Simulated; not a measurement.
# GdSnAu: which magnetic order is lowest, part 2 of 2

A self-consistent run ends on one state, which hangs on the start. Several orders of GdSnAu are therefore started and their energies compared.

Plane-wave spin-polarised DFT; first run at PBEsol; each input names its own settings.

So far, largest site moment (μB): step 2 (run 1 (ferro ++)) 6.90; step 3 (run 2 (antiferro +−)) 6.90.

In doubt: couplings from runs with rigid moments are approximate, which bears on exchange couplings and what follows from them.

### 4. Order 3, typed as antiferro q=(0,0,1/2) +−+−

Level of this step: PBEsol; plane-wave spin-polarised DFT, collinear, default PAW files, self-consistent single point.

Wavevectors q are in fractions of the reciprocal vectors of the first cell as typed.

This order needs a doubled cell of 12 atoms.

input.yaml reads:

```yaml
crystal:
  lattice:
    - [4.697760253, 0.0, 0.0]
    - [-2.3488801265, 4.06837972, 0.0]
    - [0.0, 0.0, 15.03157072]
  atoms:
    - { symbol: Gd, position: [0.0, 0.0, 0.449737945], spin: 7.0 }
    - { symbol: Gd, position: [0.0, 0.0, 0.949737945], spin: -7.0 }
    - { symbol: Gd, position: [0.0, 0.0, 0.199737945], spin: 7.0 }
    - { symbol: Gd, position: [0.0, 0.0, 0.699737945], spin: -7.0 }
    - { symbol: Sn, position: [0.66666667, 0.33333333, 0.061719435] }
    - { symbol: Sn, position: [0.66666667, 0.33333333, 0.561719435] }
    - { symbol: Sn, position: [0.33333333, 0.66666667, 0.311719435] }
    - { symbol: Sn, position: [0.33333333, 0.66666667, 0.811719435] }
    - { symbol: Au, position: [0.33333333, 0.66666667, 0.11108859] }
    - { symbol: Au, position: [0.33333333, 0.66666667, 0.61108859] }
    - { symbol: Au, position: [0.66666667, 0.33333333, 0.36108859] }
    - { symbol: Au, position: [0.66666667, 0.33333333, 0.86108859] }
magnetization:
  spin_polarized: true
kpoints:
  mp_grid: { grid: [12, 12, 3] }
hamiltonian:
  xc: pbesol
scf:
  occupations: { method: fermi_dirac, width: 0.15 }
  lower_state_search: "off"
checkpoint:
  write: ground.run
  compress: false
  write_wavefunctions: false
  write_every: 100000
```

Started as:

```sh
$ dft run input.yaml --threads 4 --pin off --max-ram 8192MiB --backend cpu --events-out ev --progress --plain --runs-dir out
```

Numbers of over 12 decimals in the logs are rounded to 6 here.

The program printed:

```text
[...]
Crystal: 12 atoms, lattice volume = 287.287 Å³
Basis set: ecut = 420 eV, 5625 PW (Γ)
Bands: 140, of which v1, the nominal top of the filled ones, is band 102 counted from 1 (101 counted from 0)
Symmetry: 6 space group operations
[...]
k-points: 50 of 432 (time reversal used)
[...]
Starting moments: Σ|m| = 28 μB on 4 of 12 sites
[...]
k-point 0 ↑: bands = [... 98 lower, 14.3760, 14.5512, 14.9371, 15.0189, 15.1762, 15.1762, 15.2387, 15.2702, ... 36 higher]
  k-point 1 ↑: bands = [... 98 lower, 14.7379, 14.7379, 14.9140, 14.9546, 15.1754, 15.1754, 15.2396, 15.2559, ... 36 higher]
  k-point 2 ↑: bands = [... 98 lower, 14.2854, 14.5388, 14.6845, 14.9438, 15.0539, 15.0828, 15.2419, 15.2784, ... 36 higher]
  k-point 49 ↓: bands = [... 98 lower, 13.3450, 13.3946, 13.5443, 13.5460, 15.2298, 15.2375, 15.2733, 15.3136, ... 36 higher]
[key lines of the parts left out:]
SCF converged after 27 iterations (24 of them on 140 bands)
Magnetization: 0.0000 μB (102.0000 up, 102.0000 down)
Free energy (F): -112750.065878 eV
Fermi energy:    14.652980 eV
```

It took 3.9 min on 4 threads of Arm Neoverse V2, shared host; peak memory 2.6 GiB.

Site moment by atom:

```
atom  site moment (μB)
 Gd1              6.91
 Gd2             -6.91
 Gd3              6.90
 Gd4             -6.90
 Sn5              0.00
 Sn6              0.00
 Sn7             -0.02
 Sn8              0.02
 Au9              0.00
Au10              0.00
Au11             -0.01
Au12              0.01
```

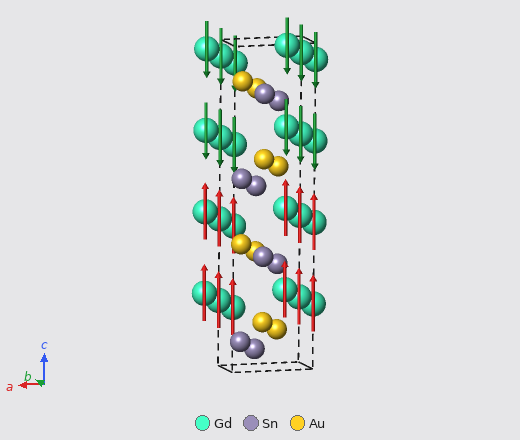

Site moment as arrows, the longest 6.91 μB. Up and down stand for the sign. Arrows give size and sign along the axis of quantisation, drawn up and down the page. The two directions have two colours. 1×2×1 cells are drawn. Some periodic images of atoms are drawn too.

The run ends antiferromagnetic, with moments up to 6.91 μB, 0.0626 meV an atom above the first run in free energy.

### 5. Order 4, typed as antiferro q=(0,1/2,0) +−−+

This order needs a doubled cell of 12 atoms.

This run holds the same structure in another cell (b 4.698 → 9.396 Å, c 15.032 → 7.516 Å).

input.yaml reads:

```yaml
crystal:
  lattice:
    - [4.697760253, 0.0, 0.0]
    - [-4.697760253, 8.13675944, 0.0]
    - [0.0, 0.0, 7.51578536]
  atoms:
    - { symbol: Gd, position: [0.0, 0.0, 0.89947589], spin: 7.0 }
    - { symbol: Gd, position: [0.0, 0.5, 0.89947589], spin: -7.0 }
    - { symbol: Gd, position: [0.0, 0.0, 0.39947589], spin: -7.0 }
    - { symbol: Gd, position: [0.0, 0.5, 0.39947589], spin: 7.0 }
    - { symbol: Sn, position: [0.66666667, 0.166666665, 0.12343887] }
    - { symbol: Sn, position: [0.66666667, 0.666666665, 0.12343887] }
    - { symbol: Sn, position: [0.33333333, 0.333333335, 0.62343887] }
    - { symbol: Sn, position: [0.33333333, 0.833333335, 0.62343887] }
    - { symbol: Au, position: [0.33333333, 0.333333335, 0.22217718] }
    - { symbol: Au, position: [0.33333333, 0.833333335, 0.22217718] }
    - { symbol: Au, position: [0.66666667, 0.166666665, 0.72217718] }
    - { symbol: Au, position: [0.66666667, 0.666666665, 0.72217718] }
magnetization:
  spin_polarized: true
kpoints:
  mp_grid: { grid: [12, 6, 6] }
hamiltonian:
  xc: pbesol
scf:
  occupations: { method: fermi_dirac, width: 0.15 }
  lower_state_search: "off"
checkpoint:
  write: ground.run
  compress: false
  write_wavefunctions: false
  write_every: 100000
```

The program printed:

```text
band count auto-derived: 142, from the close of a first SCF at 140 (N_el = 204.0; filled up to band 102; 140 by the electrons, moments and atoms)
Engine: dft, aarch64-unknown-linux-gnu
Pseudopotentials: kind: paw
Pseudopotential: Gd, paw, valence charge 18, recommended cutoff 420 eV (normal), Gd.paw
Pseudopotential: Sn, paw, valence charge 14, recommended cutoff 420 eV (normal), Sn.paw
[...]
k-point 99 ↓: bands = [... 98 lower, 13.6795, 13.6795, 13.7764, 13.7764, 15.2322, 15.2322, 15.2702, 15.2702, ... 34 higher]
Bands: 142, of which v1, the nominal top of the filled ones, is band 102 counted from 1 (101 counted from 0)
Initial density: handed on by an earlier stage of this run
Starting moments: Σ|m| = 28 μB on 4 of 12 sites; this step starts from the density that it was given
[key lines of the parts left out:]
SCF converged after 20 iterations
Magnetization: 0.0000 μB (102.0000 up, 102.0000 down)
Free energy (F): -112750.049657 eV
Fermi energy:    14.654354 eV
```

Elapsed: 5 min, on 4 threads; peak memory 4.2 GiB.

The run was cut off at the time limit after its SCF loop had closed; no result of it is taken.

### 6. Start 5: antiferro q=(0,1/2,1/2) +−+−

This order needs a doubled cell of 12 atoms.

This run holds the same structure in another cell (b 4.698 → 9.396 Å, c 15.032 → 8.863 Å, α 90.0 → 58.0°, β 90.0 → 105.4°).

input.yaml reads:

```yaml
crystal:
  lattice:
    - [4.697760253, 0.0, 0.0]
    - [-4.697760253, 8.13675944, 0.0]
    - [-2.3488801265, 4.06837972, 7.51578536]
  atoms:
    - { symbol: Gd, position: [0.0, 0.550262055, 0.89947589], spin: 7.0 }
    - { symbol: Gd, position: [0.0, 0.050262055, 0.89947589], spin: -7.0 }
    - { symbol: Gd, position: [0.0, 0.800262055, 0.39947589], spin: 7.0 }
    - { symbol: Gd, position: [0.0, 0.300262055, 0.39947589], spin: -7.0 }
    - { symbol: Sn, position: [0.66666667, 0.10494723, 0.12343887] }
    - { symbol: Sn, position: [0.66666667, 0.60494723, 0.12343887] }
    - { symbol: Sn, position: [0.33333333, 0.0216139, 0.62343887] }
    - { symbol: Sn, position: [0.33333333, 0.5216139, 0.62343887] }
    - { symbol: Au, position: [0.33333333, 0.222244745, 0.22217718] }
    - { symbol: Au, position: [0.33333333, 0.722244745, 0.22217718] }
    - { symbol: Au, position: [0.66666667, 0.805578075, 0.72217718] }
    - { symbol: Au, position: [0.66666667, 0.305578075, 0.72217718] }
magnetization:
  spin_polarized: true
kpoints:
  mp_grid: { grid: [12, 6, 12] }
hamiltonian:
  xc: pbesol
scf:
  occupations: { method: fermi_dirac, width: 0.15 }
  lower_state_search: "off"
checkpoint:
  write: ground.run
  compress: false
  write_wavefunctions: false
  write_every: 100000
```

The program printed:

```text
band count auto-derived: 142, from the close of a first SCF at 140 (N_el = 204.0; filled up to band 102; 140 by the electrons, moments and atoms)
Engine: dft, aarch64-unknown-linux-gnu
Pseudopotentials: kind: paw
Pseudopotential: Gd, paw, valence charge 18, recommended cutoff 420 eV (normal), Gd.paw
Pseudopotential: Sn, paw, valence charge 14, recommended cutoff 420 eV (normal), Sn.paw
Pseudopotential: Au, paw, valence charge 19, recommended cutoff 420 eV (normal), Au.paw
Functional definition: PBEsol
  exchange = pbesol_x
  correlation = pbesol_c
[...]
SCF iter   8: F=—  HF=-112737.488395 eV  |F-HF|=—  |Δ(HF+E_count)|=    4.46e0  Δρ=2.78e-2 (↑2.78e-2 ↓2.78e-2)  dr2=2.89e0  dr2_m=1.06e0  M=0.000 μB ∫|m|=28.492 μB  β_m=0.30  ethr=3.10e-3  ⟨swp⟩=4.6  Hψ=70844  notcnv=0  defer=431
Mixer restart at iter 8: flushing history
spin-set hold released at iteration 8 (site moments contracting): the magnetisation degrees of freedom join the quasi-Newton model from the next iteration; the mixer history was flushed
SCF iter   9: F=—  HF=-112743.877765 eV  |F-HF|=—  |Δ(HF+E_count)|=    6.39e0  Δρ=1.01e-2 (↑1.01e-2 ↓1.01e-2)  dr2=1.54e0  dr2_m=7.69e-2  M=0.000 μB ∫|m|=27.508 μB  β_m=0.53  ethr=1.41e-3  ⟨swp⟩=2.3  Hψ=64967  notcnv=0  defer=472
```

Wall time 5 min (4 threads); peak memory 7 GiB.

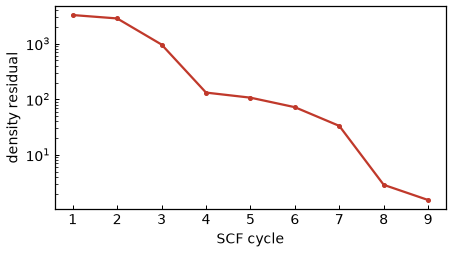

Residual by cycle in this run.

The run was cut off at its time limit.

After 9 cycles the residual stands at 1.5.

### 7. Energies of the orders

Lowest of the starts tried; no proof of the ground state. Ranking, by row:

```
               typed order        final state  order kept  energy over the lowest (meV an atom)  energy (meV a magnetic atom)  largest moment (μB)  net moment (μB a cell)  atoms
                  ferro ++      ferromagnetic         yes                                     0                             0                6.895                    13.9      6
antiferro q=(0,0,1/2) +-+-  antiferromagnetic         yes                                 0.063                         0.188                6.908                       0     12
              antiferro +-  antiferromagnetic         yes                                 1.005                         3.014                6.904                       0      6
```

### 8. Do the couplings give these energies?

Couplings from a run on the lowest state (rigid moments), the nearest shells, then any above a tenth of the largest J:

```
 pair  distance (Å)  mean J (meV)  range within the shell (meV)
Gd–Gd          3.76          1.87                             0
Gd–Gd          4.70         0.157                             0
Gd–Gd          6.02        0.0158                             0
Gd–Gd          7.52        0.0494                             0
Gd–Gd          8.14       -0.0254                             0
Gd–Gd          8.86       -0.0366                             0
Gd–Gd          8.96       -0.0687                          0.11
Gd–Gd          9.40       -0.0117                             0
```

With E = −Σ J e·e over ordered pairs, summed pair by pair out to 11.08 Å, the orders cost (meV a magnetic atom):

```
               typed order  self-consistent  from the couplings
                  ferro ++              0.0                 0.0
antiferro q=(0,0,1/2) +-+-              0.2                 1.9
              antiferro +-              3.0                 6.0
```

### 9. Outcome

```json
{
  "lowest state found": "ferromagnetic (typed ferro ++)",
  "largest site moment in that state": "6.90 μB",
  "net moment a cell in that state": "13.9 μB",
  "next state": "antiferromagnetic, 0.188 meV a magnetic atom higher"
}
```

What this shows: Of the runs that finished, the ferromagnetic state from the start «ferro ++» lies lowest, with moments up to 6.90 μB, 0.19 meV a magnetic atom below the next, an antiferromagnetic state. The two lowest states lie so close that the mesh, the functional or spin–orbit coupling could swap them. The moments on Gd change by no more than 1 % between the orders, so they keep their size. A coupling run on the lowest state with moments reads a negative rotation (-4.0 meV a cell at q = (0.00, 0.25, 0.00) of its cell, a point of a coarse mesh), so another order, collinear or not, may lie lower; for orders in the ranking the self-consistent energies outweigh this reading. The couplings rank the orders as the self-consistent runs do; the largest miss is 2.97 meV, on an order at 3.01 meV. Not in the ranking, since the run did not finish: «antiferro q=(0,1/2,0) +−−+» and «antiferro q=(0,1/2,1/2) +−+−». These are free energies at a smearing of 0.15 eV; extrapolated to zero width the step to the next state is 0.686 meV a magnetic atom.

To bear in mind: Only free energies at a smearing of 0.15 eV are compared; with states at the Fermi level the differences shift at zero width. Only 3 distinct end states were reached, which is no proof of the ground state: further patterns and wavevectors are not in the ranking. The cell is a computed entry of a database, at its computed volume; whether it is the phase that this substance takes at low temperature was not checked, so the results belong to this structure alone. The program's own search for lower states was off in the run that this rests on. Without a U the 4f levels lie too near the Fermi level, which distorts moments, couplings and any orbital moment. The 4f shell is half filled, so it carries no orbital moment to first order.

[Logs and program files are shortened in this print: banners, set-up blocks, solver, clock and traceback lines can be left out without a mark of their own.]

[Logs are printed without paths, hosts, clocks, repeated set-up lines and the standing remarks that a program may print on its own settings, such as how far it seeks lower states.]

[Hosts, paths, dates, database ids (printed as entryN), source tags and the programs' standing remarks are cut or masked in the printed files.]

[Where a cell is said to come from a database of computed structures, the database is the Materials Project.]
